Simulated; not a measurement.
Single-point calculation, with input and output: Si4C4O (part 1 of 2)

Si4C4O (slab, 9 atoms in the cell), computed with DFT PBEsol, scalar-relativistic, plane waves, PAW, PAW set soft_1, spin-polarised.

The structure derives from an entry of the Crystallography Open Database. Figures and captions count atoms from 1; the log counts them from 0 in places.

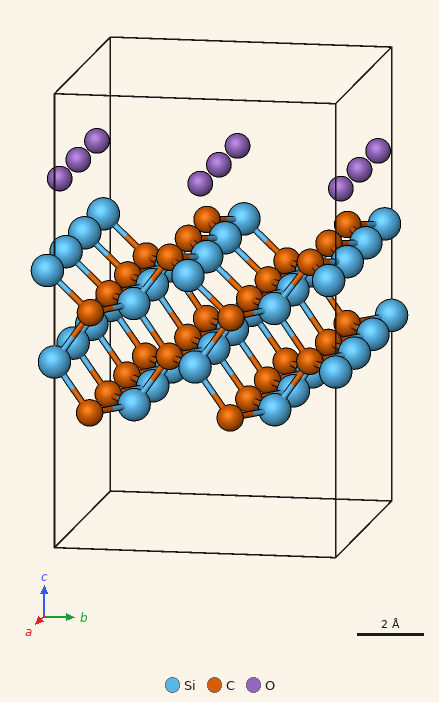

*The input geometry (ball-and-stick view of the 3 × 2 repeat of the cell, with the vacuum cut short, seen slightly off an axis). An atom can appear more than once, as a periodic image.*

## Input
```yaml
crystal:
  lattice:
    - [3.0807229203, 0.0, 0.0]
    - [0.0, 4.3568001358, 0.0]
    - [0.0, 0.0, 21.6129611032]
  atoms:
    - { symbol: Si, position: [0.5, 0.5, 0.1850741313] }
    - { symbol: C, position: [0.0, 0.25, 0.1850741313] }
    - { symbol: Si, position: [0.0, 0.0, 0.256344396] }
    - { symbol: C, position: [0.5, 0.75, 0.256344396] }
    - { symbol: Si, position: [0.5, 0.4972553397, 0.3302767223] }
    - { symbol: C, position: [0.0, 0.255800227, 0.3289895861] }
    - { symbol: Si, position: [0.0, 0.9499297163, 0.3872476917] }
    - { symbol: C, position: [0.5, 0.7538498506, 0.3985090734] }
    - { symbol: O, position: [0.75, 1.0038498506, 0.5127923495], spin: 2.0 }
basis:
  ecutwfc: 420
kpoints:
  mp_grid: { grid: [9, 6, 1] }
hamiltonian:
  xc: pbesol
  pseudopotentials: { kind: paw, paw: { folder: soft_1 } }
scf:
  occupations: { method: gaussian, width: 0.05 }
output:
  forces: true
  eigenvalues: true
  populations: true
  write_density: true
  write_potential: true
  elf: true
  volumetric_format: npy
magnetization:
  spin_polarized: true
efield:
  axis: 3
  dipole_correction: true
  ramp_width: 0.04
```

Hardware: 1 thread of Arm Neoverse N1, 24 GiB of memory available, shared host.

Run as:
```bash
dft run input.yaml --threads 1 --pin off --max-ram 3072MiB --backend cpu --events-out ev --progress --plain --runs-dir out
```

## What the program printed
```
Warning: [file] the record states the generating functional pbe (its physics header spells it `PBE`), which answers neither for hamiltonian.xc's functional nor for the pbesol family's — results may be inconsistent (PPs are generated against a specific XC)
Warning: [file] the record states the generating functional pbe (its physics header spells it `PBE`), which answers neither for hamiltonian.xc's functional nor for the pbesol family's — results may be inconsistent (PPs are generated against a specific XC)
Warning: [file] the record states the generating functional pbe (its physics header spells it `PBE`), which answers neither for hamiltonian.xc's functional nor for the pbesol family's — results may be inconsistent (PPs are generated against a specific XC)
Engine: dft, aarch64-unknown-linux-gnu
Pseudopotentials: kind: paw
Pseudopotential: Si, paw, valence charge 4, recommended cutoff 420 eV (normal), [file]
Pseudopotential: C, paw, valence charge 4, recommended cutoff 420 eV (normal), [file]
Pseudopotential: O, paw, valence charge 6, recommended cutoff 420 eV (normal), [file]
Functional definition: PBEsol
  exchange = pbesol_x
  correlation = pbesol_c
Crystal: 9 atoms, lattice volume = 290.091 Å³
Basis set: ecut = 420 eV, 5665 PW (Γ), exchange–correlation on 48×60×300 points (8 copies of the dense FFT grid, shifted against one another)
Bands: 29, of which v1, the nominal top of the filled ones, is band 19 counted from 1 (18 counted from 0)
Symmetry: 1 space group operations
k-points: 28 of 54 (time reversal used)
Non-local potential: Si, projectors of the file, l = 0: 2, l = 1: 2, l = 2: 1
Non-local potential: C, projectors of the file, l = 0: 2, l = 1: 2, l = 2: 1
Non-local potential: O, projectors of the file, l = 0: 2, l = 1: 2, l = 2: 1
PAW form: soft (Blöchl's): semilocal exchange-correlation on the pseudo side does not see the compensation charge
PAW frozen core: Si, regenerated for the run's functional, and the local potential with it (the file was generated under x = pbe(κ = 0.804, μ = 0.2195149727645171), c = pbe(β = 0.06672455060314922))
PAW frozen core: C, regenerated for the run's functional, and the local potential with it (the file was generated under x = pbe(κ = 0.804, μ = 0.2195149727645171), c = pbe(β = 0.06672455060314922))
PAW frozen core: O, regenerated for the run's functional, and the local potential with it (the file was generated under x = pbe(κ = 0.804, μ = 0.2195149727645171), c = pbe(β = 0.06672455060314922))
PAW one-centre angular grid: Si, 110 points (default); XC on 64 Gauss nodes
PAW one-centre angular grid: C, 110 points (default); XC on 64 Gauss nodes
PAW one-centre angular grid: O, 110 points (default); XC on 64 Gauss nodes
Starting moments: Σ|m| = 2 μB on 1 of 9 sites
Initial wavefunctions: pseudopotential atomic-orbital guess
Functional: x = pbesol(κ = 0.804, μ = 0.12345679012345678), c = pbesol(β = 0.046)
SCF iter   1: F=—  HF=-4033.046420 eV  |F-HF|=—  |Δ(HF+E_count)|=         —  Δρ=4.41e-2 (↑4.17e-2 ↓4.41e-2)  dr2=3.08e1  dr2_m=1.81e-1  M=2.000 μB ∫|m|=2.108 μB  β_m=1.00  ethr=3.10e-3  p=-0.000 e·Å  D=-1.59e-8 V/Å  ΔV_dip=0.00 eV  dr2_dipole=1.43e-2  V_vac-E_F(+/−)=7.67/7.67 eV  ⟨swp⟩=10.1  Hψ=11723  notcnv=0  defer=33
efield: sawtooth ramp at fractional position 0.8289 (placed from the atoms, in the widest stretch of the axis that holds none; the zero of the levels goes with the place), width 0.0400; the density the first Hamiltonian is built on has a dipole p = -0.000 e·Å; the dipole correction subtracts the counter field D = -1.59e-8 V/Å, which shifts the + side's vacuum level by +0.00 eV against the − side's; the planar-averaged density in the ramp window peaks in size at 3.5e-7 e/Å³
preconditioner: auto → LDOS  [metal: Δε(μ)=0.042 eV  Ē_g=11.571 eV  σ=0.050 eV  W_gap=0.39  n_scr=30 (ndim 8)  ℏωp=13.4 eV  f_vac=0.543  D(μ)=2.32/eV (n_scr^D=8)]
spin=Collinear: LDOS preconditioning applied to the charge; magnetization (m = ρ↑ − ρ↓) channel mixes plain (no charge-response kernel on spin).
SCF iter   2: F=—  HF=-4025.582799 eV  |F-HF|=—  |Δ(HF+E_count)|=    7.46e0  Δρ=1.91e-2 (↑1.73e-2 ↓1.91e-2)  dr2=4.73e0  dr2_m=2.86e-2  M=2.000 μB ∫|m|=2.112 μB  β_m=0.30  ethr=3.10e-3  p=-0.199 e·Å  D=-1.24e-1 V/Å  ΔV_dip=2.68 eV  dr2_dipole=2.49e-1  V_vac-E_F(+/−)=7.83/5.15 eV  ⟨swp⟩=5.7  Hψ=4919  notcnv=0  defer=239  κ⁻¹=1.0e0(r=1)
preconditioner: auto → Resta (q_TF=auto, 1.944 Å⁻¹)  ε∞=2.5  [insulator: Δε(μ)=0.097 eV  Ē_g=10.795 eV  σ=0.050 eV  W_gap=0.82  n_scr=30 (ndim 8)  ℏωp=13.4 eV  f_vac=0.549  D(μ)=0.56/eV (n_scr^D=4)  ε∞_Penn≈2.5  vacuum switching on, ρ_ref=8.5e-3 e/Å³]
spin=Collinear: Resta preconditioning applied to the charge; magnetization (m = ρ↑ − ρ↓) channel mixes plain (no charge-response kernel on spin).
SCF iter   3: F=—  HF=-4025.611780 eV  |F-HF|=—  |Δ(HF+E_count)|=   2.90e-2  Δρ=6.35e-2 (↑1.67e-2 ↓6.35e-2)  dr2=7.00e1  dr2_m=2.57e0  M=0.335 μB ∫|m|=0.733 μB  β_m=0.30  ethr=3.10e-3  p=-0.102 e·Å  D=-6.34e-2 V/Å  ΔV_dip=1.37 eV  dr2_dipole=3.13e1  V_vac-E_F(+/−)=6.86/5.49 eV  ⟨swp⟩=3.2  Hψ=3351  notcnv=0  defer=283  κ⁻¹=1.3e-1(r=2)
SCF iter   4: F=—  HF=-4024.658953 eV  |F-HF|=—  |Δ(HF+E_count)|=   9.53e-1  Δρ=1.06e-2 (↑1.06e-2 ↓1.01e-2)  dr2=1.55e0  dr2_m=1.01e-1  M=1.919 μB ∫|m|=1.983 μB  β_m=1.00  ethr=3.10e-3  p=-0.238 e·Å  D=-1.48e-1 V/Å  ΔV_dip=3.21 eV  dr2_dipole=2.40e-1  V_vac-E_F(+/−)=7.99/4.79 eV  ⟨swp⟩=4.0  Hψ=2822  notcnv=0  defer=186  κ⁻¹=4.1e-3(r=3)
SCF iter   5: F=—  HF=-4024.644330 eV  |F-HF|=—  |Δ(HF+E_count)|=   1.46e-2  Δρ=1.16e-2 (↑6.44e-3 ↓1.16e-2)  dr2=1.07e0  dr2_m=6.29e-2  M=2.000 μB ∫|m|=2.118 μB  β_m=1.00  ethr=3.10e-3  p=-0.213 e·Å  D=-1.33e-1 V/Å  ΔV_dip=2.87 eV  dr2_dipole=2.09e-1  V_vac-E_F(+/−)=7.84/4.97 eV  ⟨swp⟩=2.7  Hψ=2249  notcnv=0  defer=214  κ⁻¹=1.5e-3(r=4)
SCF iter   6: F=—  HF=-4024.590245 eV  |F-HF|=—  |Δ(HF+E_count)|=   5.41e-2  Δρ=6.38e-3 (↑4.80e-3 ↓6.38e-3)  dr2=8.44e-1  dr2_m=2.91e-3  M=2.000 μB ∫|m|=2.132 μB  β_m=1.00  ethr=2.82e-3  p=-0.207 e·Å  D=-1.29e-1 V/Å  ΔV_dip=2.79 eV  dr2_dipole=2.44e-1  V_vac-E_F(+/−)=7.74/4.94 eV  ⟨swp⟩=1.1  Hψ=1508  notcnv=0  defer=213  κ⁻¹=8.8e-5(r=5)
SCF iter   7: F=—  HF=-4024.553814 eV  |F-HF|=—  |Δ(HF+E_count)|=   3.64e-2  Δρ=3.33e-3 (↑3.33e-3 ↓2.47e-3)  dr2=3.06e-1  dr2_m=4.16e-3  M=2.000 μB ∫|m|=2.105 μB  β_m=1.20  ethr=2.22e-3  p=-0.196 e·Å  D=-1.22e-1 V/Å  ΔV_dip=2.64 eV  dr2_dipole=1.38e-1  V_vac-E_F(+/−)=7.63/4.99 eV  ⟨swp⟩=1.1  Hψ=1674  notcnv=0  defer=220
Mixer restart at iter 7: flushing history
spin-set hold released at iteration 7 (site moments contracting): the magnetisation degrees of freedom join the quasi-Newton model from the next iteration; the mixer history was flushed
SCF iter   8: F=—  HF=-4024.999317 eV  |F-HF|=—  |Δ(HF+E_count)|=   4.46e-1  Δρ=4.18e-2 (↑9.07e-3 ↓4.18e-2)  dr2=3.36e1  dr2_m=1.12e0  M=1.015 μB ∫|m|=1.206 μB  β_m=1.20  ethr=8.05e-4  p=-0.111 e·Å  D=-6.94e-2 V/Å  ΔV_dip=1.50 eV  dr2_dipole=1.59e1  V_vac-E_F(+/−)=7.01/5.51 eV  ⟨swp⟩=3.4  Hψ=2360  notcnv=0  defer=278  κ⁻¹=1.0e0(r=1)
density mixer auto → broyden: no gap read (density of states about μ 1.11 of a free-electron gas's, 30 screened modes)
SCF iter   9: F=—  HF=-4024.569449 eV  |F-HF|=—  |Δ(HF+E_count)|=   4.30e-1  Δρ=2.33e-3 (↑1.21e-3 ↓2.33e-3)  dr2=5.16e-2  dr2_m=3.32e-3  M=2.000 μB ∫|m|=2.096 μB  β_m=1.20  ethr=8.05e-4  p=-0.187 e·Å  D=-1.17e-1 V/Å  ΔV_dip=2.52 eV  dr2_dipole=1.83e-2  V_vac-E_F(+/−)=7.59/5.07 eV  ⟨swp⟩=2.9  Hψ=2288  notcnv=0  defer=254  κ⁻¹=1.2e-4(r=2)
SCF iter  10: F=—  HF=-4024.571889 eV  |F-HF|=—  |Δ(HF+E_count)|=   2.44e-3  Δρ=1.90e-3 (↑9.28e-4 ↓1.90e-3)  dr2=3.28e-2  dr2_m=1.73e-3  M=2.000 μB ∫|m|=2.108 μB  β_m=1.20  ethr=1.36e-4  p=-0.186 e·Å  D=-1.16e-1 V/Å  ΔV_dip=2.50 eV  dr2_dipole=1.20e-2  V_vac-E_F(+/−)=7.57/5.06 eV  ⟨swp⟩=1.7  Hψ=2163  notcnv=0  defer=245  κ⁻¹=6.9e-5(r=3)
SCF iter  11: F=—  HF=-4024.573571 eV  |F-HF|=—  |Δ(HF+E_count)|=   1.68e-3  Δρ=1.41e-3 (↑7.31e-4 ↓1.41e-3)  dr2=2.47e-2  dr2_m=6.25e-4  M=2.000 μB ∫|m|=2.115 μB  β_m=1.20  ethr=8.64e-5  p=-0.185 e·Å  D=-1.15e-1 V/Å  ΔV_dip=2.49 eV  dr2_dipole=1.01e-2  V_vac-E_F(+/−)=7.55/5.06 eV  ⟨swp⟩=1.3  Hψ=1391  notcnv=0  defer=245  κ⁻¹=5.2e-6(r=4)
SCF iter  12: F=—  HF=-4024.575547 eV  |F-HF|=—  |Δ(HF+E_count)|=   1.98e-3  Δρ=4.41e-4 (↑3.14e-4 ↓4.41e-4)  dr2=1.65e-3  dr2_m=7.52e-5  M=2.000 μB ∫|m|=2.131 μB  β_m=1.20  ethr=6.50e-5  p=-0.180 e·Å  D=-1.12e-1 V/Å  ΔV_dip=2.42 eV  dr2_dipole=6.35e-4  V_vac-E_F(+/−)=7.50/5.08 eV  ⟨swp⟩=2.0  Hψ=1836  notcnv=0  defer=245  κ⁻¹=6.8e-7(r=5)
SCF iter  13: F=—  HF=-4024.575765 eV  |F-HF|=—  |Δ(HF+E_count)|=   2.18e-4  Δρ=1.40e-4 (↑1.09e-4 ↓1.40e-4)  dr2=9.15e-5  dr2_m=4.19e-6  M=2.000 μB ∫|m|=2.138 μB  β_m=1.20  ethr=4.35e-6  p=-0.177 e·Å  D=-1.11e-1 V/Å  ΔV_dip=2.39 eV  dr2_dipole=1.50e-6  V_vac-E_F(+/−)=7.48/5.09 eV  ⟨swp⟩=2.0  Hψ=2348  notcnv=0  defer=245  κ⁻¹=2.0e-7(r=6)
SCF iter  14: F=—  HF=-4024.575787 eV  |F-HF|=—  |Δ(HF+E_count)|=   2.19e-5  Δρ=1.17e-4 (↑7.84e-5 ↓1.17e-4)  dr2=6.01e-5  dr2_m=2.27e-6  M=2.000 μB ∫|m|=2.140 μB  β_m=1.20  ethr=2.41e-7  p=-0.177 e·Å  D=-1.11e-1 V/Å  ΔV_dip=2.39 eV  dr2_dipole=3.51e-6  V_vac-E_F(+/−)=7.48/5.09 eV  ⟨swp⟩=2.2  Hψ=2430  notcnv=0  defer=245  κ⁻¹=1.1e-7(r=7)
SCF iter  15: F=—  HF=-4024.575806 eV  |F-HF|=—  |Δ(HF+E_count)|=   1.87e-5  Δρ=5.23e-5 (↑5.23e-5 ↓3.95e-5)  dr2=2.23e-5  dr2_m=6.27e-7  M=2.000 μB ∫|m|=2.143 μB  β_m=1.20  ethr=1.58e-7  p=-0.177 e·Å  D=-1.11e-1 V/Å  ΔV_dip=2.39 eV  dr2_dipole=6.52e-6  V_vac-E_F(+/−)=7.48/5.09 eV  ⟨swp⟩=2.0  Hψ=2022  notcnv=0  defer=245  κ⁻¹=4.3e-8(r=8)
SCF iter  16: F=—  HF=-4024.575811 eV  |F-HF|=—  |Δ(HF+E_count)|=   4.92e-6  Δρ=2.01e-5 (↑1.38e-5 ↓2.01e-5)  dr2=1.51e-6  dr2_m=4.35e-7  M=2.000 μB ∫|m|=2.143 μB  β_m=1.20  ethr=5.86e-8  p=-0.178 e·Å  D=-1.11e-1 V/Å  ΔV_dip=2.39 eV  dr2_dipole=4.70e-7  V_vac-E_F(+/−)=7.49/5.09 eV  ⟨swp⟩=2.0  Hψ=2025  notcnv=0  defer=245  κ⁻¹=3.0e-8(r=8)
SCF iter  17: F=—  HF=-4024.575811 eV  |F-HF|=—  |Δ(HF+E_count)|=   7.35e-7  Δρ=1.57e-5 (↑7.99e-6 ↓1.57e-5)  dr2=5.94e-7  dr2_m=8.07e-8  M=2.000 μB ∫|m|=2.143 μB  β_m=1.20  ethr=3.98e-9  p=-0.178 e·Å  D=-1.11e-1 V/Å  ΔV_dip=2.39 eV  dr2_dipole=4.01e-8  V_vac-E_F(+/−)=7.49/5.09 eV  ⟨swp⟩=2.0  Hψ=2432  notcnv=0  defer=245  κ⁻¹=5.8e-6(r=8)
SCF iter  18: F=—  HF=-4024.575812 eV  |F-HF|=—  |Δ(HF+E_count)|=   2.67e-7  Δρ=7.99e-6 (↑5.71e-6 ↓7.99e-6)  dr2=2.16e-7  dr2_m=9.11e-9  M=2.000 μB ∫|m|=2.143 μB  β_m=1.20  ethr=1.56e-9  p=-0.178 e·Å  D=-1.11e-1 V/Å  ΔV_dip=2.39 eV  dr2_dipole=3.78e-9  V_vac-E_F(+/−)=7.49/5.09 eV  ⟨swp⟩=2.0  Hψ=2435  notcnv=0  defer=245  κ⁻¹=3.3e-6(r=8)
iter 19 met the thresholds in force, and the SCF goes on: an eigenvalue changes by 1.72 meV, over its tolerance of 0.50 meV (output.eigenvalues, Limitations)
SCF iter  19: F=-4024.575812 eV  HF=-4024.575812 eV  |F-HF|=1.25e-8  |Δ(HF+E_count)|=   6.89e-8  Δρ=2.56e-6 (↑2.56e-6 ↓2.36e-6)  dr2=4.59e-8  dr2_m=2.47e-9  M=2.000 μB ∫|m|=2.142 μB  β_m=1.20  ethr=2.63e-10  p=-0.178 e·Å  D=-1.11e-1 V/Å  ΔV_dip=2.39 eV  dr2_dipole=7.91e-9  V_vac-E_F(+/−)=7.49/5.09 eV  ⟨swp⟩=26.8  Hψ=17399  notcnv=0  κ⁻¹=1.2e-6(r=8)
iter 20 met the thresholds in force, and the SCF goes on: an eigenvalue changes by 0.62 meV, over its tolerance of 0.50 meV (output.eigenvalues, Limitations)
SCF iter  20: F=-4024.575812 eV  HF=-4024.575812 eV  |F-HF|=2.05e-9  |Δ(HF+E_count)|=   3.31e-8  Δρ=1.11e-6 (↑1.02e-6 ↓1.11e-6)  dr2=1.12e-8  dr2_m=4.12e-10  M=2.000 μB ∫|m|=2.142 μB  β_m=1.00  ethr=1.21e-10  p=-0.178 e·Å  D=-1.11e-1 V/Å  ΔV_dip=2.39 eV  dr2_dipole=1.57e-9  V_vac-E_F(+/−)=7.49/5.09 eV  ⟨swp⟩=9.7  Hψ=11319  notcnv=0
Mixer restart at iter 20: flushing history
SCF iter  21: F=-4024.575806 eV  HF=-4024.575812 eV  |F-HF|=6.21e-6  |Δ(HF+E_count)|=   1.99e-7  Δρ=1.65e-5 (↑1.69e-6 ↓1.65e-5)  dr2=4.51e-6  dr2_m=1.56e-7  M=2.000 μB ∫|m|=2.143 μB  β_m=1.00  ethr=2.94e-11  p=-0.178 e·Å  D=-1.11e-1 V/Å  ΔV_dip=2.40 eV  dr2_dipole=1.96e-6  V_vac-E_F(+/−)=7.49/5.09 eV  ⟨swp⟩=3.1  Hψ=2728  notcnv=0  κ⁻¹=1.0e0(r=1)
SCF iter  22: F=-4024.575812 eV  HF=-4024.575812 eV  |F-HF|=1.40e-7  |Δ(HF+E_count)|=   1.85e-7  Δρ=1.22e-6 (↑7.93e-7 ↓1.22e-6)  dr2=1.08e-7  dr2_m=3.54e-10  M=2.000 μB ∫|m|=2.142 μB  β_m=1.00  ethr=2.94e-11  p=-0.178 e·Å  D=-1.11e-1 V/Å  ΔV_dip=2.39 eV  dr2_dipole=3.50e-8  V_vac-E_F(+/−)=7.49/5.09 eV  ⟨swp⟩=3.0  Hψ=2709  notcnv=0  κ⁻¹=3.6e-3(r=2)
SCF iter  23: F=-4024.575812 eV  HF=-4024.575812 eV  |F-HF|=1.46e-8  |Δ(HF+E_count)|=   7.06e-9  Δρ=9.48e-7 (↑3.50e-7 ↓9.48e-7)  dr2=1.54e-8  dr2_m=3.55e-10  M=2.000 μB ∫|m|=2.142 μB  ethr=2.94e-11  p=-0.178 e·Å  D=-1.11e-1 V/Å  ΔV_dip=2.39 eV  dr2_dipole=4.36e-10  V_vac-E_F(+/−)=7.49/5.09 eV  ⟨swp⟩=9.8  Hψ=10359  notcnv=0
SCF 1 converged in 23 iterations: F = -4024.575812 eV  dr2 = 1.54e-8
  greatest PAW one-centre occupation: 0.893 electrons in one spin orbital (limit 2), on the O atom at site 8 (counted from 0), in its partial waves of l = 0
```

Time and hardware: the PBEsol single point behind this (9 atoms in its input) took 3.5 min (wall time) on one thread of Arm Neoverse N1. The machine was shared, so the time is rough. The program was a development build.
